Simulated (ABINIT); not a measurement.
# A GW chain in ABINIT: AgBr (Fm-3m), part 3 of 3

Aim: the G0W0 gap of AgBr (Fm-3m) on LDA, step by step.

ABINIT 10.8.3; LDA and many-body steps on it, plane waves. Known limits of the many-body steps: not at the basis limit; d shell near the gap, gap tends to lie low; no spin-orbit coupling; coarse k mesh.

So far. Step 4 (Empty states on the mesh, 4×4×4 mesh, 76 bands): On this mesh the gap is 0.374 eV. Step 5 (Screening, 4×4×4 mesh, 70 bands, screening to 130.6 eV): Local fields lower ε∞ by 7 %. On a Γ-centred mesh this coarse the value itself is usually too large, while a short band sum pulls it down.

The database entry behind the starting cell differs from later determinations by our own check (about 0.6 % short of the room-temperature cell), so it need not match the best structure at ambient conditions.

### Step 6. Self-energy, 4×4×4 mesh, 70 bands, screening to 130.6 eV

The self-energy is evaluated for the states that the input lists, and the levels follow from it, in one-shot runs by the linearised quasiparticle equation.

This step: G0W0 on LDA, plane waves, norm-conserving pseudopotentials.

Input file run.abi:

```
acell 3*1.0 Angstrom
rprim 
  -0.000000000000 2.870150000000 2.870150000000
  2.870150000000 0.000000000000 2.870150000000
  2.870150000000 2.870150000000 0.000000000000
ntypat 2
znucl 47 35
natom 2
typat 1 2
xred 
  0.000000000000 0.000000000000 0.000000000000
  0.500000000000 0.500000000000 0.500000000000
pp_dirpath "pseudos"
pseudos "Ag.upf, Br.upf"
ecut 39
ngkpt 4 4 4
nshiftk 1
shiftk 0 0 0
kptopt 1
chksymbreak 0
istwfk *1
occopt 1
irdwfk 1
optdriver 4
nband 70
gwcalctyp 0
ecutsigx 39
symsigma 1
nkptgw 2
kptgw 
  0.5000000000 0.0000000000 0.0000000000
  0.0000000000 0.0000000000 0.0000000000
bdgw 
  12 15
  11 17
ecuteps 4.8
irdscr 1
ppmodel 1
indata_prefix "in"
outdata_prefix "out"
tmpdata_prefix "tmp"
```

The run is started by

```
$ OMP_NUM_THREADS=1 mpirun -n 8 abinit run.abi > log
```

Numbers of over 12 decimals in the logs are rounded to 6 here.

The log of the run:

```text
.Version 10.8.3 of ABINIT. v10.8.2 released Aug 2026.

 Symmetries : space group Fm -3 m (#225); Bravais cF (face-center cubic)
[... echo of the input left out ...]
== DATASET  1 ==================================================================
-   mpi_nproc: 8, omp_nthreads: 1 (-1 if OMP is not activated)

--- !DatasetInfo
iteration_state: {dtset: 1, }
dimensions: {natom: 2, nkpt: 8, mband: 70, nsppol: 1, nspinor: 1, nspden: 1, mpw: 3727, }
cutoff_energies: {ecut:  39.0, pawecutdg:  -1.0, }
electrons: {nelect:   2.60000000E+01, charge:   0.00000000E+00, occopt:   1.00000000E+00, tsmear:   1.00000000E-02, }

 SIGMA: Calculation of the GW corrections

 Based on a program developped by R.W. Godby, V. Olevano, G. Onida, and L. Reining.
 Incorporated in ABINIT by V. Olevano, G.-M. Rignanese, and M. Torrent.
.Using double precision arithmetic ; gwpc =  8

[... cell and pseudopotentials left out ...]
--------------------------------------------------------------------------------

 ==== K-mesh for the wavefunctions ====
 Number of points in the irreducible wedge :     8
[... list of points left out ...]
 Together with 48 symmetry operations and time-reversal symmetry
 yields    64 points in the full Brillouin Zone.

 ==== Q-mesh for screening function ====
 Number of points in the irreducible wedge :     8
[... list of points left out ...]
 Together with 48 symmetry operations and time-reversal symmetry
 yields    64 points in the full Brillouin Zone.

 vcoul_init : cutoff-mode = AUXILIARY_FUNCTION
 q-points for optical limit:   1
     1)      0.000010    0.000020    0.000030
 setmesh: FFT mesh size selected  =    45x   45x   45
          total number of points  =        91125

 Number of electrons calculated from density =   26.0000; Expected =   26.0000
 average of density, n =  0.081477
 r_s =    1.4310
 omega_plasma =   27.5342 [eV]

 === KS Band Gaps ===
  >>>> For spin  1
   Minimum direct gap =   2.3059 [eV], located at k-point      :   0.0000  0.0000  0.0000
   Fundamental gap    =   0.3744 [eV], Top of valence bands at :   0.5000  0.0000  0.0000
                                       Bottom of conduction at :   0.0000  0.0000  0.0000
 SIGMA fundamental parameters:
 PLASMON POLE MODEL  1
 number of plane-waves for SigmaX                 3719
 number of plane-waves for SigmaC and W            169
 number of plane-waves for wavefunctions          3719
 number of bands                                    70
 number of independent spin polarizations            1
 number of spinorial components                      1
 number of k-points in IBZ                           8
 number of q-points in IBZ                           8
 number of symmetry operations                      48
 number of k-points in BZ                           64
 number of q-points in BZ                           64
 number of frequencies for dSigma/dE                 9
 frequency step for dSigma/dE [eV]                0.25
 number of omega for Sigma on real axis              0
 max omega for Sigma on real axis  [eV]           0.00
 zcut for avoiding poles [eV]                     0.10

 EPSILON^-1 parameters (SCR file):
 dimension of the eps^-1 matrix on file            169
 dimension of the eps^-1 matrix used               169
 number of plane-waves for wavefunctions          3719
 number of bands                                    70
 number of q-points in IBZ                           8
 number of frequencies                               2
 number of real frequencies                          1
 number of imag frequencies                          1

 matrix elements of self-energy operator (all in [eV])

 Perturbative Calculation

--- !SelfEnergy_ee
iteration_state: {dtset: 1, }
kpoint     : [   0.500,    0.000,    0.000, ]
spin       : 1
KS_gap     :    3.498
QP_gap     :    4.599
Delta_QP_KS:    1.101
data: !SigmaeeData |
     Band     E0 <VxcDFT>   SigX SigC(E0)      Z dSigC/dE  Sig(E)    E-E0       E
       12   4.680 -19.533 -23.873   3.680   0.796  -0.257 -20.058  -0.525   4.155
       13   4.680 -19.533 -23.873   3.680   0.796  -0.257 -20.058  -0.525   4.155
       14   8.177  -9.321  -4.844  -3.782   0.830  -0.205  -8.745   0.576   8.753
       15  11.049 -13.643  -7.409  -4.800   0.797  -0.255 -12.501   1.142  12.191

--- !SelfEnergy_ee
iteration_state: {dtset: 1, }
kpoint     : [   0.000,    0.000,    0.000, ]
spin       : 1
KS_gap     :    2.306
QP_gap     :    3.686
Delta_QP_KS:    1.381
data: !SigmaeeData |
     Band     E0 <VxcDFT>   SigX SigC(E0)      Z dSigC/dE  Sig(E)    E-E0       E
       11   2.748 -13.138 -16.629   2.696   0.794  -0.259 -13.770  -0.632   2.116
       12   2.748 -13.138 -16.629   2.696   0.794  -0.259 -13.770  -0.632   2.116
       13   2.748 -13.138 -16.629   2.696   0.794  -0.259 -13.770  -0.632   2.116
       14   5.054 -11.110  -6.661  -3.540   0.824  -0.214 -10.361   0.748   5.803
       15  14.535 -11.722  -6.604  -4.203   0.813  -0.229 -10.978   0.744  15.279
       16  14.535 -11.722  -6.604  -4.203   0.813  -0.229 -10.978   0.744  15.279
       17  14.535 -11.722  -6.604  -4.203   0.813  -0.229 -10.978   0.744  15.279

== END DATASET(S) ==============================================================
================================================================================

 -outvars: echo values of variables after computation  --------
           etotal      0.0000000000E+00
            nband          70
             nkpt           8
          spgroup         225
 [... the other variables as echoed above ...]

 Calculation completed.
```

Run time: 4.8 s. Hardware: 8 MPI ranks of Arm Neoverse V1, shared host; peak memory 1.3 GiB; 37 s of CPU time.

Numbers from this step:

| Property | Result |
| --- | --- |
| G0W0 gap on the points computed | 1.648 eV |
| starting gap on the mesh | 0.3742 eV |
| k of the valence top | 0.5, 0, 0 |
| k of the conduction bottom | 0, 0, 0 |
| Z at the valence top | 0.796 |
| Z at the conduction bottom | 0.824 |
| least direct G0W0 gap on the computed points | 3.687 eV |

The gap on the mesh goes from 0.37 eV to 1.65 eV, a correction of +1.27 eV.

Limits: finite bands, cutoff and mesh; d shell near the gap, gap tends to lie low; no spin-orbit coupling; coarse k mesh. v1 is the top filled band, c1 the lowest empty one. The levels before and after the correction (eV, zero at the valence-band top of each column):

|  | conduction bottom | valence top |
| --- | --- | --- |
| Kohn-Sham | 0.37 | 0.00 |
| G0W0 | 1.65 | 0.00 |

|  | level | energy (eV) |
| --- | --- | --- |
| Kohn-Sham | (0.5 0 0) v2-v1 | 0.000 |
| Kohn-Sham | (0.5 0 0) c1 | 3.497 |
| Kohn-Sham | (0.5 0 0) c2 | 6.370 |
| Kohn-Sham | Γ v3-v1 | -1.931 |
| Kohn-Sham | Γ c1 | 0.374 |
| Kohn-Sham | Γ c2-c4 | 9.855 |
| G0W0 | (0.5 0 0) v2-v1 | 0.000 |
| G0W0 | (0.5 0 0) c1 | 4.598 |
| G0W0 | (0.5 0 0) c2 | 8.036 |
| G0W0 | Γ v3-v1 | -2.039 |
| G0W0 | Γ c1 | 1.648 |
| G0W0 | Γ c2-c4 | 11.124 |

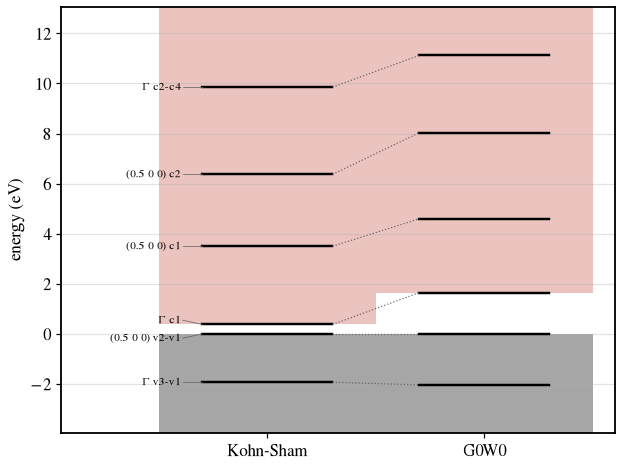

Levels before and after the correction. Shaded: valence and conduction bands.

### Step 7. Where the time went

Times are wall times on 8 MPI ranks of Arm Neoverse V1, shared host, good to a factor of about two.

| step | time | share | memory (GiB) |
| --- | --- | --- | --- |
| ground state | 8.7 s | 17 % | 0.59 |
| bands along the symmetry lines | 12 s | 24 % | 0.54 |
| empty states on the mesh | 12 s | 23 % | 0.54 |
| screening | 13 s | 27 % | 1.3 |
| self-energy | 4.8 s | 9 % | 1.3 |

### Step 8. Summary of results

| Quantity | Value |
| --- | --- |
| LDA gap | 0.37 eV, indirect |
| G0W0 gap on the mesh | 1.65 eV |
| GW settings | 4×4×4 mesh, 70 bands, screening to 130.6 eV, Godby-Needs plasmon pole |
| known limits | not at the basis limit; d shell near the gap, gap tends to lie low; no spin-orbit coupling; coarse k mesh |

G0W0 moves the gap on the mesh from 0.37 eV to 1.65 eV (+1.27 eV), with Z of 0.80 and 0.82 at the edges. Local fields lower the RPA ε∞ on this mesh from 8.30 to 7.75; a Γ-centred mesh this coarse tends to raise both, most where the direct gap is narrow, while a short band sum lowers them. Only 2 of the mesh's irreducible points were corrected, so a valley elsewhere could overtake. Bands and cutoff are finite, so the gap is not at the basis limit. The miss can reach some tenths of an eV and take either sign; the mesh is an error of its own. In the G0W0 run levels were corrected at 2 k points alone, so a gap called «on the mesh» is the least over those, and an edge elsewhere would be missed. The 4×4×4 mesh is coarse for this cell, which bears on the long-range parts of exchange and screening. A d shell, filled or nearly so, lies near the gap. One-shot GW converges very slowly in bands there, not always from below, and on a semilocal start the gap tends to come out low; starts rich in exact exchange can overshoot instead. The many-body steps are scalar-relativistic: spin-orbit coupling is not in them.

[Paths, hosts, dates, memory and timing lines, banners, echoed tables and standing remarks are left out of the program output.]

[Logs are printed without paths, hosts, clocks, repeated set-up lines and the standing remarks that a program may print on its own settings, such as how far it seeks lower states.]

[Runs of the session that timed out or met a known fault of the program may be left out.]

[Hosts, paths, dates, database ids (printed as entryN), source tags and the programs' standing remarks are cut or masked in the printed files.]

[G0W0 gaps are taken among the corrected bands and points alone; a level outside them can change the order at an edge.]

[Where the unnamed code stands beside ABINIT at settings called matched, ABINIT's density can come from a denser mesh and the files from another edition; pairs whose starting gaps differed by over 0.03 eV were left out, so agreement reads better than it is.]
